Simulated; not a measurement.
**Run report: CdTe, single-point calculation**

- system: CdTe (F-43m, 2 atoms in the cell)
- method: DFT PBE, scalar-relativistic, plane waves, PAW, no spin polarisation

The structure derives from a Materials Project entry. Figures and captions count atoms from 1; the log counts them from 0 in places.

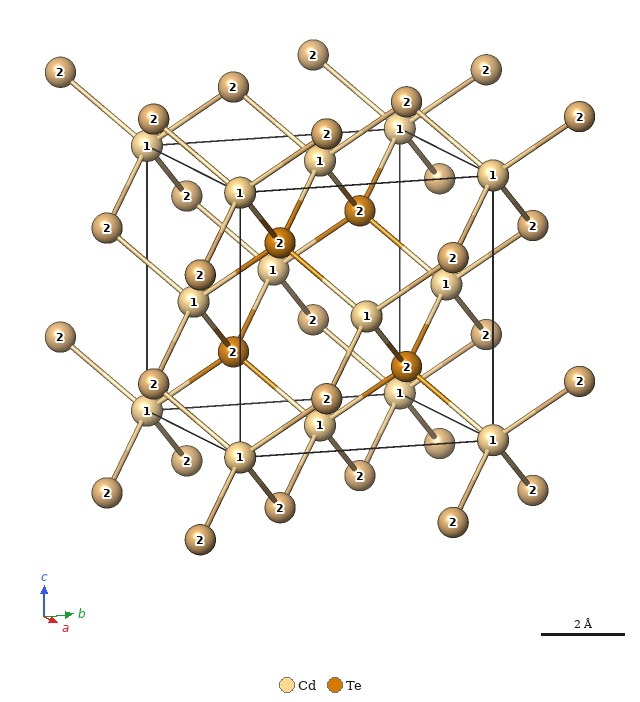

*The structure (ball-and-stick view of the cell 4 times as large as that of the calculation, set on its symmetry axes, seen slightly off an axis; neighbours outside the cell are drawn fainter; atoms are numbered from 1 in the order of the input).*

Near neighbours in the crystal (not all of them lie inside the picture): Cd has 4 Te at 2.84 Å; Te has 4 Cd at 2.84 Å.

## Input file
```yaml
crystal:
  lattice:
    - [0.0, 3.28211356, 3.28211356]
    - [3.28211356, 0.0, 3.28211356]
    - [3.28211356, 3.28211356, 0.0]
  atoms:
    - { symbol: Cd, position: [0.0, 0.0, 0.0] }
    - { symbol: Te, position: [0.75, 0.75, 0.75] }
basis:
  ecutwfc: 420
kpoints:
  mp_grid: { grid: [6, 6, 6] }
hamiltonian:
  xc: pbe
scf:
  occupations: { method: gaussian, width: 0.1 }
output:
  forces: true
  stress: true
  eigenvalues: true
```

Run as:
```bash
dft run input.yaml --threads 4 --pin off --max-ram 8192MiB --backend cpu --events-out ev --progress --plain --runs-dir out
```

## The program's output
```
Engine: dft, x86_64-unknown-linux-gnu
Pseudopotentials: kind: paw
Pseudopotential: Cd, paw, valence charge 20, recommended cutoff 420 eV (normal), Cd.paw
Pseudopotential: Te, paw, valence charge 16, recommended cutoff 420 eV (normal), Te.paw
Functional definition: PBE
  parameter kappa = 0.804
  parameter beta = 0.06672455060314922
  exchange = pbe_x(kappa = kappa, mu = beta*pi^2/3)
  correlation = pbe_c(beta = beta)
Crystal: 2 atoms, lattice volume = 70.712 Å³
Basis set: ecut = 420 eV, 1411 PW (Γ), exchange–correlation on 64×64×64 points (8 copies of the dense FFT grid, shifted against one another)
Bands: 22, of which v1, the nominal top of the filled ones, is band 18 counted from 1 (17 counted from 0)
Symmetry: 24 space group operations
Space group: F-43m (ITA 216), of the structure as read, at distance tolerance 4.1e-5 Å
k-points: 16 of 216 (time reversal used)
Non-local potential: Cd, projectors of the file, l = 0: 3, l = 1: 2, l = 2: 2, l = 3: 1
Non-local potential: Te, projectors of the file, l = 0: 2, l = 1: 2, l = 2: 2, l = 3: 2
PAW form: soft (Blöchl's): semilocal exchange-correlation on the pseudo side does not see the compensation charge
PAW one-centre angular grid: Cd, 590 points (default); XC on 64 Gauss nodes
PAW one-centre angular grid: Te, 590 points (default); XC on 64 Gauss nodes
Initial density: superposition of atomic densities (neutral atoms: chi_scale 0, normalization atom), corrected by the library's trained network
Initial wavefunctions: pseudopotential atomic-orbital guess
Functional: x = pbe(κ = 0.804, μ = 0.2195149727645171), c = pbe(β = 0.06672455060314922)
SCF iter   1: F=—  HF=-15235.329272 eV  |F-HF|=—  |Δ(HF+E_count)|=         —  Δρ=1.35e-3  dr2=3.29e-3  ethr=1.77e-3  ⟨swp⟩=5.8  Hψ=1626  notcnv=0
preconditioner: auto → none  [insulator: Δε(μ)=0.634 eV  Ē_g=11.261 eV  σ=0.100 eV  W_gap=1.00  n_scr=14 (ndim 8)  ℏωp=18.7 eV  f_vac=0.200  D(μ)=0.00/eV (n_scr^D=0)  ε∞_Penn≈3.8]
SCF iter   2: F=—  HF=-15235.328617 eV  |F-HF|=—  |Δ(HF+E_count)|=   6.55e-4  Δρ=5.06e-4  dr2=1.88e-4  ethr=9.13e-6  ⟨swp⟩=2.1  Hψ=625  notcnv=0
SCF iter   3: F=—  HF=-15235.328678 eV  |F-HF|=—  |Δ(HF+E_count)|=   6.17e-5  Δρ=1.88e-4  dr2=2.64e-5  ethr=5.21e-7  ⟨swp⟩=3.0  Hψ=640  notcnv=0
SCF iter   4: F=—  HF=-15235.328696 eV  |F-HF|=—  |Δ(HF+E_count)|=   1.81e-5  Δρ=8.05e-5  dr2=6.85e-6  ethr=7.32e-8  ⟨swp⟩=2.2  Hψ=530  notcnv=0
SCF iter   5: F=—  HF=-15235.328709 eV  |F-HF|=—  |Δ(HF+E_count)|=   1.30e-5  Δρ=2.27e-5  dr2=4.44e-7  ethr=1.90e-8  ⟨swp⟩=2.0  Hψ=496  notcnv=0
SCF iter   6: F=-15235.328711 eV  HF=-15235.328711 eV  |F-HF|=3.45e-8  |Δ(HF+E_count)|=   1.76e-6  Δρ=2.91e-6  dr2=7.40e-9  ethr=2.78e-10  ⟨swp⟩=7.1  Hψ=1637  notcnv=0
SCF 1 converged in 6 iterations: F = -15235.328711 eV  dr2 = 7.40e-9
  greatest PAW one-centre occupation: 1.000 electrons in one spin orbital (limit 2), on the Cd atom at site 0 (counted from 0), in its partial waves of l = 0
```

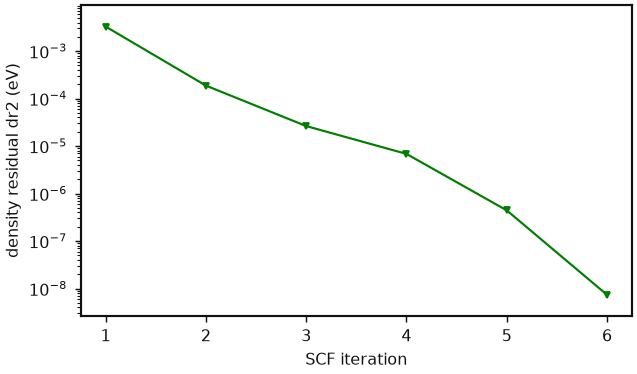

*Convergence of the self-consistent field: density residual dr2 against the SCF iteration.*

The residual falls at every step.

```
SCF converged after 6 iterations
Free energy (F): -15235.328711 eV
Harris-Foulkes:  -15235.328711 eV  (|F-HF|=3.45e-8)
Internal energy: -15235.328711 eV  (E = F + TS)
E sigma→0 (E₀):  -15235.328711 eV
Entropy (-TS):   -0.000000 eV (-0.000 meV/atom)
Fermi energy:    7.269197 eV
--- Per-component energies (eV) ---
  E_band       = -805.323656
  E_kinetic    = 685.027154
  E_local      = -5502.656321  (includes V_loc(G=0)·N_el)
  E_nonlocal   = -276.744117
  E_hartree    = 2767.597521
  E_xc         = -300.735898
  E_vxc        = -325.370853  (∫ρ·V_xc dr)
  E_paw        = -8745.988684  (= ΣΔE_a)
  E_vpaw       = -920.777006  (= ΣTr[D̂ρ^β])
  E_aug_tail   = -0.000169  (compensation charges beyond the density's cutoff)
  E_ewald      = -3861.828196
  E_smearing   = -0.000000  (= −TS)
  E_closure    = 0.000000  (closes the sum)
  Σ components = -15235.328711   (vs F -15235.328711, Δ=0.00e0)
--- Forces (eV/Å), atoms counted from 1 ---
  atom   1  Cd    -0.00000000    -0.00000000    -0.00000000
  atom   2  Te     0.00000000     0.00000000     0.00000000
  max |Σ_I F_I| component: 9.02e-17 eV/Å
--- Stress (GPa, compression-positive) ---
        0.931001      -0.000000      -0.000000
       -0.000000       0.931001       0.000000
       -0.000000       0.000000       0.931001
  P = ⅓ Tr σ = 0.9310 GPa (9.310 kbar)
--- Band table (eV; the first three rows and the last of 16) ---
  k-point 0: bands = ["-95.0981", "-56.1605", "-56.1605", "-56.1605", "-29.0013", "-29.0013", "-29.0013", "-28.9946", "-28.9946", "-4.0276", "-1.2240", "-1.2240", "-1.2240", "-0.9906", "-0.9906", "6.9332", "6.9332", "6.9332", "7.5892", "11.5726", "11.5726", "11.5726"]
  k-point 1: bands = ["-95.0981", "-56.1605", "-56.1605", "-56.1605", "-29.0013", "-29.0012", "-29.0012", "-28.9945", "-28.9945", "-3.9364", "-1.2073", "-1.2073", "-1.1443", "-0.9915", "-0.9915", "5.2478", "6.7234", "6.7234", "8.6979", "11.6460", "11.8937", "11.8937"]
  k-point 2: bands = ["-95.0981", "-56.1605", "-56.1605", "-56.1605", "-29.0013", "-29.0011", "-29.0011", "-28.9945", "-28.9945", "-3.7547", "-1.1784", "-1.1784", "-0.9879", "-0.9879", "-0.8870", "3.5078", "6.3692", "6.3692", "8.8164", "12.1780", "12.1780", "13.0850"]
  k-point 15: bands = ["-95.0981", "-56.1605", "-56.1605", "-56.1605", "-29.0015", "-29.0010", "-29.0008", "-28.9946", "-28.9943", "-3.5566", "-1.1059", "-1.1048", "-1.0319", "-0.9788", "-0.4890", "2.9002", "4.8681", "4.9674", "10.5775", "10.7643", "13.5471", "13.8688"]
```

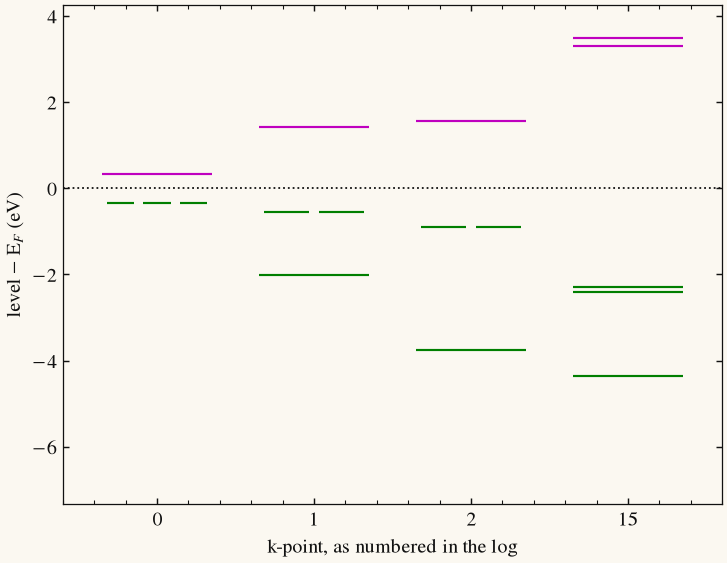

*Kohn–Sham levels near the Fermi level (dotted) at the few k-points that the log prints; levels within 0.02 eV of each other stand side by side.*

Among these points the highest filled and lowest empty levels are 0.66 eV apart, which is the gap on the mesh.

## Results in brief

- outcome: converged
- space group (tolerance 0.01 Å): F-43m (216)
- electrons treated: 36
- free energy: −15235.3287 eV
- Fermi energy: 7.269 eV
- gap on the k-point mesh: 0.66 eV
- pressure: 0.93 GPa
- largest force (length of the vector): under 0.001 eV/Å
- hardware: 4 threads of Intel Xeon @ 2.70GHz, 189 GiB of memory available, shared host
- wall time: 1.3 s (CPU time 3.7 s)
- peak memory: 0.39 GiB
